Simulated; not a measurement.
**CHGeSi (quartet): wB97M-V, B2PLYP, RPA-PBE over vertical spin and charge gaps and displaced geometries, cc-pVDZ**

Aim: run CHGeSi (quartet) with these functionals over vertical spin and charge gaps and displaced geometries, and hold them against the top wave-function level at the same points.

Method: cc-pVDZ, all electrons in the functionals, frozen cores in the correlation of double hybrids and RPA; program: unnamed code, Gaussian basis.

Plan: wB97M-V, B2PLYP, RPA-PBE, at charge 0, quartet; charge 0, doublet; charge 0, sextet; charge 1, triplet; charge 1, quintet; displaced geometry v1; displaced geometry v2.

27 further runs of the same task are left out: 15 that didn't finish, 12 set aside as unsound or not needed. Runs told in other sessions of the task aren't counted.

**1. The geometry**

The geometry is a PBE0/def2-TZVP stationary point (not a proven minimum). No spin-orbit coupling is included. The filled d shell of Ge may be among the frozen orbitals whatever the setting's name suggests.

4 atoms, charge 0, spin multiplicity 4.

Atoms are counted from 1 here; the program's logs count them from 0.

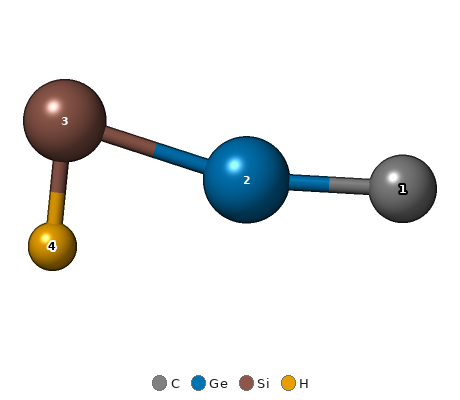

The geometry (carbon grey, germanium blue, silicon brown, hydrogen amber); atoms are numbered from 1 in the order of the file.

No dispersion term is added; wB97M-V holds VV10 nonlocal correlation.

The geometry shown and the zero of energy belong to the point charge 0, quartet. The yardstick, UCCSD(T), and other wave-function levels (R restricted, U unrestricted, valence and pair active spaces) come from earlier runs.

**2. wB97M-V, charge 0, quartet**

in.yaml

```yaml
crystal:
  periodic: [false, false, false]
  atoms:
    - {symbol: C, position_ang: [0.000000, -0.214501, 2.273453]}
    - {symbol: Ge, position_ang: [0.000000, 0.078542, 0.391845]}
    - {symbol: Si, position_ang: [0.000000, -0.160665, -1.922927]}
    - {symbol: H, position_ang: [0.000000, 1.372452, -1.749119]}
basis:
  gaussian: {orbitals: cc-pVDZ}
magnetization: {spin_polarized: true, initial_magnetization: 3}
hamiltonian: {xc: {name: wB97M-V}}
output: {orbitals: {seedname: orbitals}}
```

The run is started by

```sh
$ dft run in.yaml --threads 1 --pin off --events-out ev --progress --plain --max-ram 2393MiB
```

What it wrote (excerpt; [...] marks lines left out):

```text
Functional definition: wB97M-V
  name "wB97M-V"
  cite "Mardirossian & Head-Gordon, J. Chem. Phys. 144, 214110 (2016) doi:10.1063/1.4952647"
  cite "Becke, J. Chem. Phys. 107, 8554 (1997) doi:10.1063/1.475007"
  cite "Vydrov & Van Voorhis, J. Chem. Phys. 133, 244103 (2010) doi:10.1063/1.3521275"
  # Of w^i u^j: cxij and so on, Table III.
[...]
  gx(w, u) = 1 - cx + cx01*u + cx10*w
  gss(w, u) = css00 + css04*u^4 + css10*w + css20*w^2 + css43*w^4*u^3
  gos(w, u) = cos00 + cos10*w + (cos20 + cos21*u)*w^2 + (cos60 + cos61*u)*w^6
[...]
      + integral(e_c_pw_mod_opposite_spin*gos(b97_w_opposite, b97_u_opposite)) + vv10(b, c)
690 factors; integrals over basis functions are off by at most 1.2e-3 eV
202 factors; integrals over basis functions are off by at most 8.6e-6 eV
[...]
mean field -65436.54561004 eV, -2404.7486966854 hartree, gradient 1.5e-5 eV, S^2 3.758497; 4 other end points of the search recorded, 0 dependent functions left out
reference -65436.54564294 eV, -2404.7486978945 hartree; 28, 25 occupied and 36, 39 virtual orbitals, 690 factors
Total energy: -65436.54564294 eV, -2404.7486978945 hartree
```

It took 36 s on 1 thread of Arm Neoverse V1, shared host; peak memory 0.29 GiB.

From the report: ⟨S²⟩ of the determinant 3.758 (pure quartet: 3.75).

**3. wB97M-V, charge 0, doublet**

Changes to in.yaml since step 2:

```diff
@@ -9,4 +9,4 @@
   gaussian: {orbitals: cc-pVDZ}
-magnetization: {spin_polarized: true, initial_magnetization: 3}
+magnetization: {spin_polarized: true, initial_magnetization: 1}
 hamiltonian: {xc: {name: wB97M-V}}
-output: {orbitals: {seedname: orbitals}}
+output: {forces: true, orbitals: {seedname: orbitals}}
```

The command is unchanged.

What it wrote (excerpt; [...] marks lines left out):

```text
Functional definition: wB97M-V
  name "wB97M-V"
  cite "Mardirossian & Head-Gordon, J. Chem. Phys. 144, 214110 (2016) doi:10.1063/1.4952647"
  cite "Becke, J. Chem. Phys. 107, 8554 (1997) doi:10.1063/1.475007"
  cite "Vydrov & Van Voorhis, J. Chem. Phys. 133, 244103 (2010) doi:10.1063/1.3521275"
  # Of w^i u^j: cxij and so on, Table III.
[...]
  gx(w, u) = 1 - cx + cx01*u + cx10*w
  gss(w, u) = css00 + css04*u^4 + css10*w + css20*w^2 + css43*w^4*u^3
  gos(w, u) = cos00 + cos10*w + (cos20 + cos21*u)*w^2 + (cos60 + cos61*u)*w^6
[...]
      + integral(e_c_pw_mod_opposite_spin*gos(b97_w_opposite, b97_u_opposite)) + vv10(b, c)
690 factors; integrals over basis functions are off by at most 1.2e-3 eV
202 factors; integrals over basis functions are off by at most 8.6e-6 eV
[...]
mean field -65437.24782254 eV, -2404.7745025188 hartree, gradient 2.4e-5 eV, S^2 1.238572; 8 other end points of the search recorded, 0 dependent functions left out
[...]
reference -65437.24785608 eV, -2404.7745037513 hartree; 27, 26 occupied and 37, 38 virtual orbitals, 690 factors
Total energy: -65437.24785608 eV, -2404.7745037513 hartree
Atom 0 at     0.000000    -0.214501     2.273453 Å, force     0.000000     0.260748    -1.197683 eV/Å
Atom 1 at     0.000000     0.078542     0.391845 Å, force    -0.000000    -0.425576     0.911844 eV/Å
Atom 2 at     0.000000    -0.160665    -1.922927 Å, force    -0.000000     0.061570     0.387309 eV/Å
Atom 3 at     0.000000     1.372452    -1.749119 Å, force     0.000000     0.103257    -0.101470 eV/Å
Dipole moment:     0.000000     0.115115    -0.570573 e Å
```

It took 72 s on 1 thread of Arm Neoverse V1, shared host; peak memory 0.29 GiB.

From the report: ⟨S²⟩ of the determinant 1.239 (pure doublet: 0.75).

From charge 0, quartet: -0.702 eV.

**4. wB97M-V, charge 0, sextet**

Changes to in.yaml since step 3:

```diff
@@ -9,3 +9,3 @@
   gaussian: {orbitals: cc-pVDZ}
-magnetization: {spin_polarized: true, initial_magnetization: 1}
+magnetization: {spin_polarized: true, initial_magnetization: 5}
 hamiltonian: {xc: {name: wB97M-V}}
```

Same command.

What it wrote (excerpt; [...] marks lines left out):

```text
Functional definition: wB97M-V
  name "wB97M-V"
  cite "Mardirossian & Head-Gordon, J. Chem. Phys. 144, 214110 (2016) doi:10.1063/1.4952647"
  cite "Becke, J. Chem. Phys. 107, 8554 (1997) doi:10.1063/1.475007"
  cite "Vydrov & Van Voorhis, J. Chem. Phys. 133, 244103 (2010) doi:10.1063/1.3521275"
  # Of w^i u^j: cxij and so on, Table III.
[...]
  gx(w, u) = 1 - cx + cx01*u + cx10*w
  gss(w, u) = css00 + css04*u^4 + css10*w + css20*w^2 + css43*w^4*u^3
  gos(w, u) = cos00 + cos10*w + (cos20 + cos21*u)*w^2 + (cos60 + cos61*u)*w^6
[...]
      + integral(e_c_pw_mod_opposite_spin*gos(b97_w_opposite, b97_u_opposite)) + vv10(b, c)
690 factors; integrals over basis functions are off by at most 1.2e-3 eV
202 factors; integrals over basis functions are off by at most 8.6e-6 eV
[...]
mean field -65434.60629771 eV, -2404.6774282717 hartree, gradient 3.9e-5 eV, S^2 8.760098; 1 other end points of the search recorded, 0 dependent functions left out
[...]
reference -65434.60633007 eV, -2404.6774294609 hartree; 29, 24 occupied and 35, 40 virtual orbitals, 690 factors
Total energy: -65434.60633007 eV, -2404.6774294609 hartree
Atom 0 at     0.000000    -0.214501     2.273453 Å, force     0.000000    -1.217207     2.097422 eV/Å
Atom 1 at     0.000000     0.078542     0.391845 Å, force    -0.000000     1.978501    -1.059706 eV/Å
Atom 2 at     0.000000    -0.160665    -1.922927 Å, force     0.000000    -0.636763    -0.918139 eV/Å
Atom 3 at     0.000000     1.372452    -1.749119 Å, force     0.000000    -0.124532    -0.119577 eV/Å
Dipole moment:     0.000000    -0.037056    -0.056775 e Å
```

Wall time 27 s (1 thread of Arm Neoverse V1, shared host); peak memory 0.28 GiB.

From the report: ⟨S²⟩ of the determinant 8.760 (pure sextet: 8.75).

From charge 0, quartet: +1.939 eV.

**5. wB97M-V, charge 1, triplet**

Changes to in.yaml since step 4:

```diff
@@ -9,4 +9,5 @@
   gaussian: {orbitals: cc-pVDZ}
-magnetization: {spin_polarized: true, initial_magnetization: 5}
+total_charge: 1
+magnetization: {spin_polarized: true, initial_magnetization: 2}
 hamiltonian: {xc: {name: wB97M-V}}
-output: {forces: true, orbitals: {seedname: orbitals}}
+output: {orbitals: {seedname: orbitals}}
```

Launched as before.

What it wrote (excerpt; [...] marks lines left out):

```text
Functional definition: wB97M-V
  name "wB97M-V"
  cite "Mardirossian & Head-Gordon, J. Chem. Phys. 144, 214110 (2016) doi:10.1063/1.4952647"
  cite "Becke, J. Chem. Phys. 107, 8554 (1997) doi:10.1063/1.475007"
  cite "Vydrov & Van Voorhis, J. Chem. Phys. 133, 244103 (2010) doi:10.1063/1.3521275"
  # Of w^i u^j: cxij and so on, Table III.
[...]
  gx(w, u) = 1 - cx + cx01*u + cx10*w
  gss(w, u) = css00 + css04*u^4 + css10*w + css20*w^2 + css43*w^4*u^3
  gos(w, u) = cos00 + cos10*w + (cos20 + cos21*u)*w^2 + (cos60 + cos61*u)*w^6
[...]
      + integral(e_c_pw_mod_opposite_spin*gos(b97_w_opposite, b97_u_opposite)) + vv10(b, c)
690 factors; integrals over basis functions are off by at most 1.2e-3 eV
202 factors; integrals over basis functions are off by at most 8.6e-6 eV
[...]
mean field -65428.88048038 eV, -2404.4670083659 hartree, gradient 1.0e-5 eV, S^2 2.006516; 4 other end points of the search recorded, 0 dependent functions left out
reference -65428.88051490 eV, -2404.4670096343 hartree; 27, 25 occupied and 37, 39 virtual orbitals, 690 factors
Total energy: -65428.88051490 eV, -2404.4670096343 hartree
```

Run time: 32 s. Hardware: 1 thread of Arm Neoverse V1, shared host; peak memory 0.28 GiB.

From the report: ⟨S²⟩ of the determinant 2.007 (pure triplet: 2.00).

From charge 0, quartet: +7.665 eV.

**6. wB97M-V, charge 1, quintet**

Changes to in.yaml since step 5:

```diff
@@ -10,4 +10,4 @@
 total_charge: 1
-magnetization: {spin_polarized: true, initial_magnetization: 2}
+magnetization: {spin_polarized: true, initial_magnetization: 4}
 hamiltonian: {xc: {name: wB97M-V}}
-output: {orbitals: {seedname: orbitals}}
+output: {forces: true, orbitals: {seedname: orbitals}}
```

Launched as before.

What it wrote (excerpt; [...] marks lines left out):

```text
Functional definition: wB97M-V
  name "wB97M-V"
  cite "Mardirossian & Head-Gordon, J. Chem. Phys. 144, 214110 (2016) doi:10.1063/1.4952647"
  cite "Becke, J. Chem. Phys. 107, 8554 (1997) doi:10.1063/1.475007"
  cite "Vydrov & Van Voorhis, J. Chem. Phys. 133, 244103 (2010) doi:10.1063/1.3521275"
  # Of w^i u^j: cxij and so on, Table III.
[...]
  gx(w, u) = 1 - cx + cx01*u + cx10*w
  gss(w, u) = css00 + css04*u^4 + css10*w + css20*w^2 + css43*w^4*u^3
  gos(w, u) = cos00 + cos10*w + (cos20 + cos21*u)*w^2 + (cos60 + cos61*u)*w^6
[...]
      + integral(e_c_pw_mod_opposite_spin*gos(b97_w_opposite, b97_u_opposite)) + vv10(b, c)
690 factors; integrals over basis functions are off by at most 1.2e-3 eV
202 factors; integrals over basis functions are off by at most 8.6e-6 eV
[...]
mean field -65428.19987122 eV, -2404.4419964408 hartree, gradient 6.1e-5 eV, S^2 6.016226; 3 other end points of the search recorded, 0 dependent functions left out
[...]
reference -65428.19990483 eV, -2404.4419976756 hartree; 28, 24 occupied and 36, 40 virtual orbitals, 690 factors
Total energy: -65428.19990483 eV, -2404.4419976756 hartree
Atom 0 at     0.000000    -0.214501     2.273453 Å, force    -0.000000    -0.012744     0.354916 eV/Å
Atom 1 at     0.000000     0.078542     0.391845 Å, force     0.000000     0.012001    -0.083189 eV/Å
Atom 2 at     0.000000    -0.160665    -1.922927 Å, force     0.000000    -0.010965    -0.281741 eV/Å
Atom 3 at     0.000000     1.372452    -1.749119 Å, force    -0.000000     0.011709     0.010015 eV/Å
Dipole moment:     0.000000     0.011127    -0.300789 e Å
```

Run time: 25 s. Hardware: 1 thread of Arm Neoverse V1, shared host; peak memory 0.28 GiB.

From the report: ⟨S²⟩ of the determinant 6.016 (pure quintet: 6.00).

From charge 0, quartet: +8.346 eV.

**7. wB97M-V, displaced geometry v1**

in.yaml

```yaml
crystal:
  periodic: [false, false, false]
  atoms:
    - {symbol: C, position_ang: [-0.010612, -0.214676, 2.294064]}
    - {symbol: Ge, position_ang: [-0.011445, 0.062224, 0.401303]}
    - {symbol: Si, position_ang: [0.036519, -0.117673, -1.956082]}
    - {symbol: H, position_ang: [-0.066258, 1.352630, -1.752472]}
basis:
  gaussian: {orbitals: cc-pVDZ}
magnetization: {spin_polarized: true, initial_magnetization: 3}
hamiltonian: {xc: {name: wB97M-V}}
output: {orbitals: {seedname: orbitals}}
```

Launched as before.

What it wrote (excerpt; [...] marks lines left out):

```text
Functional definition: wB97M-V
  name "wB97M-V"
  cite "Mardirossian & Head-Gordon, J. Chem. Phys. 144, 214110 (2016) doi:10.1063/1.4952647"
  cite "Becke, J. Chem. Phys. 107, 8554 (1997) doi:10.1063/1.475007"
  cite "Vydrov & Van Voorhis, J. Chem. Phys. 133, 244103 (2010) doi:10.1063/1.3521275"
  # Of w^i u^j: cxij and so on, Table III.
[...]
  gx(w, u) = 1 - cx + cx01*u + cx10*w
  gss(w, u) = css00 + css04*u^4 + css10*w + css20*w^2 + css43*w^4*u^3
  gos(w, u) = cos00 + cos10*w + (cos20 + cos21*u)*w^2 + (cos60 + cos61*u)*w^6
[...]
      + integral(e_c_pw_mod_opposite_spin*gos(b97_w_opposite, b97_u_opposite)) + vv10(b, c)
690 factors; integrals over basis functions are off by at most 1.3e-3 eV
202 factors; integrals over basis functions are off by at most 8.9e-6 eV
[...]
mean field -65436.51604312 eV, -2404.7476101209 hartree, gradient 1.8e-5 eV, S^2 3.758307; 6 other end points of the search recorded, 0 dependent functions left out
reference -65436.51607607 eV, -2404.7476113321 hartree; 28, 25 occupied and 36, 39 virtual orbitals, 690 factors
Total energy: -65436.51607607 eV, -2404.7476113321 hartree
```

Wall time 38 s (1 thread of Arm Neoverse V1, shared host); peak memory 0.28 GiB.

From the report: ⟨S²⟩ of the determinant 3.758 (pure quartet: 3.75).

From charge 0, quartet: +0.030 eV.

**8. wB97M-V, displaced geometry v2**

in.yaml

```yaml
crystal:
  periodic: [false, false, false]
  atoms:
    - {symbol: C, position_ang: [0.127130, -0.213207, 2.265014]}
    - {symbol: Ge, position_ang: [-0.037744, 0.088210, 0.395000]}
    - {symbol: Si, position_ang: [0.038876, -0.183421, -1.927952]}
    - {symbol: H, position_ang: [0.121985, 1.294426, -1.735930]}
basis:
  gaussian: {orbitals: cc-pVDZ}
magnetization: {spin_polarized: true, initial_magnetization: 3}
hamiltonian: {xc: {name: wB97M-V}}
output: {forces: true, orbitals: {seedname: orbitals}}
```

Same command.

What it wrote (excerpt; [...] marks lines left out):

```text
Functional definition: wB97M-V
  name "wB97M-V"
  cite "Mardirossian & Head-Gordon, J. Chem. Phys. 144, 214110 (2016) doi:10.1063/1.4952647"
  cite "Becke, J. Chem. Phys. 107, 8554 (1997) doi:10.1063/1.475007"
  cite "Vydrov & Van Voorhis, J. Chem. Phys. 133, 244103 (2010) doi:10.1063/1.3521275"
  # Of w^i u^j: cxij and so on, Table III.
[...]
  gx(w, u) = 1 - cx + cx01*u + cx10*w
  gss(w, u) = css00 + css04*u^4 + css10*w + css20*w^2 + css43*w^4*u^3
  gos(w, u) = cos00 + cos10*w + (cos20 + cos21*u)*w^2 + (cos60 + cos61*u)*w^6
[...]
      + integral(e_c_pw_mod_opposite_spin*gos(b97_w_opposite, b97_u_opposite)) + vv10(b, c)
690 factors; integrals over basis functions are off by at most 1.3e-3 eV
202 factors; integrals over basis functions are off by at most 8.4e-6 eV
[...]
mean field -65436.51133108 eV, -2404.7474369568 hartree, gradient 1.7e-5 eV, S^2 3.760155; 6 other end points of the search recorded, 0 dependent functions left out
[...]
reference -65436.51136397 eV, -2404.7474381655 hartree; 28, 25 occupied and 36, 39 virtual orbitals, 690 factors
Total energy: -65436.51136397 eV, -2404.7474381655 hartree
Atom 0 at     0.127130    -0.213207     2.265014 Å, force    -0.044037     0.065101    -0.054913 eV/Å
Atom 1 at    -0.037744     0.088210     0.395000 Å, force     0.069762    -0.174654     0.112464 eV/Å
Atom 2 at     0.038876    -0.183421    -1.927952 Å, force    -0.079107    -0.853320    -0.071060 eV/Å
Atom 3 at     0.121985     1.294426    -1.735930 Å, force     0.053381     0.962873     0.013510 eV/Å
Dipole moment:    -0.063513     0.168214    -0.316652 e Å
```

Run time: 50 s. Hardware: 1 thread of Arm Neoverse V1, shared host; peak memory 0.29 GiB.

From the report: ⟨S²⟩ of the determinant 3.760 (pure quartet: 3.75).

From charge 0, quartet: +0.034 eV.

**9. B2PLYP, charge 0, quartet**

in.yaml

```yaml
crystal:
  periodic: [false, false, false]
  atoms:
    - {symbol: C, position_ang: [0.000000, -0.214501, 2.273453]}
    - {symbol: Ge, position_ang: [0.000000, 0.078542, 0.391845]}
    - {symbol: Si, position_ang: [0.000000, -0.160665, -1.922927]}
    - {symbol: H, position_ang: [0.000000, 1.372452, -1.749119]}
basis:
  gaussian: {orbitals: cc-pVDZ}
magnetization: {spin_polarized: true, initial_magnetization: 3}
hamiltonian: {xc: {name: B2PLYP}}
correlation: {electrons: outside_noble_gas}
```

Same command.

What it wrote (excerpt; [...] marks lines left out):

```text
Functional definition: B2PLYP
  name "B2PLYP"
  cite "Grimme, J. Chem. Phys. 124, 034108 (2006) doi:10.1063/1.2148954"
  cite "Becke, Phys. Rev. A 38, 3098 (1988) doi:10.1103/PhysRevA.38.3098"
  cite "Lee, Yang & Parr, Phys. Rev. B 37, 785 (1988) doi:10.1103/PhysRevB.37.785"
[...]
690 factors; integrals over basis functions are off by at most 1.2e-3 eV
[...]
mean field -65422.45150732 eV, -2404.2307479636 hartree, gradient 6.1e-6 eV, S^2 3.768942; 6 other end points of the search recorded, 0 dependent functions left out
20 core orbitals not correlated: weight in the atoms' cores, before any rotation towards them, 0.999 or more for the frozen orbitals, at most 0.001 for the correlated occupied ones
reference -65422.45163713 eV, -2404.2307527339 hartree; 8, 5 occupied and 36, 39 virtual orbitals, 690 factors
second order -8.73580439 eV of doubles, -0.00000000 eV of singles
Total energy: -65424.81030431 eV, -2404.3174321542 hartree
```

It took 10 s on 1 thread of Arm Neoverse V1, shared host.

From the report: ⟨S²⟩ of the determinant 3.769 (pure quartet: 3.75).

**10. B2PLYP, charge 0, doublet**

Changes to in.yaml since step 9:

```diff
@@ -9,3 +9,3 @@
   gaussian: {orbitals: cc-pVDZ}
-magnetization: {spin_polarized: true, initial_magnetization: 3}
+magnetization: {spin_polarized: true, initial_magnetization: 1}
 hamiltonian: {xc: {name: B2PLYP}}
```

The command is unchanged.

What it wrote (excerpt; [...] marks lines left out):

```text
Functional definition: B2PLYP
  name "B2PLYP"
  cite "Grimme, J. Chem. Phys. 124, 034108 (2006) doi:10.1063/1.2148954"
  cite "Becke, Phys. Rev. A 38, 3098 (1988) doi:10.1103/PhysRevA.38.3098"
  cite "Lee, Yang & Parr, Phys. Rev. B 37, 785 (1988) doi:10.1103/PhysRevB.37.785"
[...]
690 factors; integrals over basis functions are off by at most 1.2e-3 eV
[...]
mean field -65422.97718318 eV, -2404.2500661954 hartree, gradient 2.1e-6 eV, S^2 1.359454; 15 other end points of the search recorded, 0 dependent functions left out
20 core orbitals not correlated: weight in the atoms' cores, before any rotation towards them, 0.999 or more for the frozen orbitals, at most 0.001 for the correlated occupied ones
reference -65422.97731549 eV, -2404.2500710576 hartree; 7, 6 occupied and 37, 38 virtual orbitals, 690 factors
second order -9.37865196 eV of doubles, -0.00000000 eV of singles
Total energy: -65425.50955152 eV, -2404.3431290152 hartree
```

Run time: 31 s. Hardware: 1 thread of Arm Neoverse V1, shared host.

From the report: ⟨S²⟩ of the determinant 1.359 (pure doublet: 0.75). The determinant of B2PLYP (⟨S²⟩ 1.36) is far from a pure spin state, so its energy mixes those of several spin states; that is harmless only where they are near-degenerate.

From charge 0, quartet: -0.699 eV.

**11. B2PLYP, charge 0, sextet**

Changes to in.yaml since step 10:

```diff
@@ -9,3 +9,3 @@
   gaussian: {orbitals: cc-pVDZ}
-magnetization: {spin_polarized: true, initial_magnetization: 1}
+magnetization: {spin_polarized: true, initial_magnetization: 5}
 hamiltonian: {xc: {name: B2PLYP}}
```

The command is unchanged.

What it wrote (excerpt; [...] marks lines left out):

```text
Functional definition: B2PLYP
  name "B2PLYP"
  cite "Grimme, J. Chem. Phys. 124, 034108 (2006) doi:10.1063/1.2148954"
  cite "Becke, Phys. Rev. A 38, 3098 (1988) doi:10.1103/PhysRevA.38.3098"
  cite "Lee, Yang & Parr, Phys. Rev. B 37, 785 (1988) doi:10.1103/PhysRevB.37.785"
[...]
690 factors; integrals over basis functions are off by at most 1.2e-3 eV
[...]
mean field -65420.85491406 eV, -2404.1720742435 hartree, gradient 2.1e-6 eV, S^2 8.767378; 2 other end points of the search recorded, 0 dependent functions left out
20 core orbitals not correlated: weight in the atoms' cores, before any rotation towards them, 0.998 or more for the frozen orbitals, at most 0.001 for the correlated occupied ones
reference -65420.85504724 eV, -2404.1720791378 hartree; 9, 4 occupied and 35, 40 virtual orbitals, 690 factors
second order -7.34370392 eV of doubles, -0.00000000 eV of singles
Total energy: -65422.83784730 eV, -2404.2449456960 hartree
```

It took 6 s on 1 thread of Arm Neoverse V1, shared host.

From the report: ⟨S²⟩ of the determinant 8.767 (pure sextet: 8.75).

From charge 0, quartet: +1.972 eV.

**12. B2PLYP, charge 1, triplet**

Changes to in.yaml since step 11:

```diff
@@ -9,3 +9,4 @@
   gaussian: {orbitals: cc-pVDZ}
-magnetization: {spin_polarized: true, initial_magnetization: 5}
+total_charge: 1
+magnetization: {spin_polarized: true, initial_magnetization: 2}
 hamiltonian: {xc: {name: B2PLYP}}
```

The command is unchanged.

What it wrote (excerpt; [...] marks lines left out):

```text
Functional definition: B2PLYP
  name "B2PLYP"
  cite "Grimme, J. Chem. Phys. 124, 034108 (2006) doi:10.1063/1.2148954"
  cite "Becke, Phys. Rev. A 38, 3098 (1988) doi:10.1103/PhysRevA.38.3098"
  cite "Lee, Yang & Parr, Phys. Rev. B 37, 785 (1988) doi:10.1103/PhysRevB.37.785"
[...]
690 factors; integrals over basis functions are off by at most 1.2e-3 eV
[...]
mean field -65414.81627584 eV, -2403.9501583820 hartree, gradient 8.8e-6 eV, S^2 2.160362; 11 other end points of the search recorded, 0 dependent functions left out
20 core orbitals not correlated: weight in the atoms' cores, before any rotation towards them, 0.999 or more for the frozen orbitals, at most 0.001 for the correlated occupied ones
reference -65414.81640707 eV, -2403.9501632046 hartree; 7, 5 occupied and 37, 39 virtual orbitals, 690 factors
second order -8.05372551 eV of doubles, -0.00000000 eV of singles
Total energy: -65416.99091295 eV, -2404.0300748220 hartree
```

Run time: 25 s. Hardware: 1 thread of Arm Neoverse V1, shared host.

From the report: ⟨S²⟩ of the determinant 2.160 (pure triplet: 2.00).

From charge 0, quartet: +7.819 eV.

(Continued in part 2 of 2.)
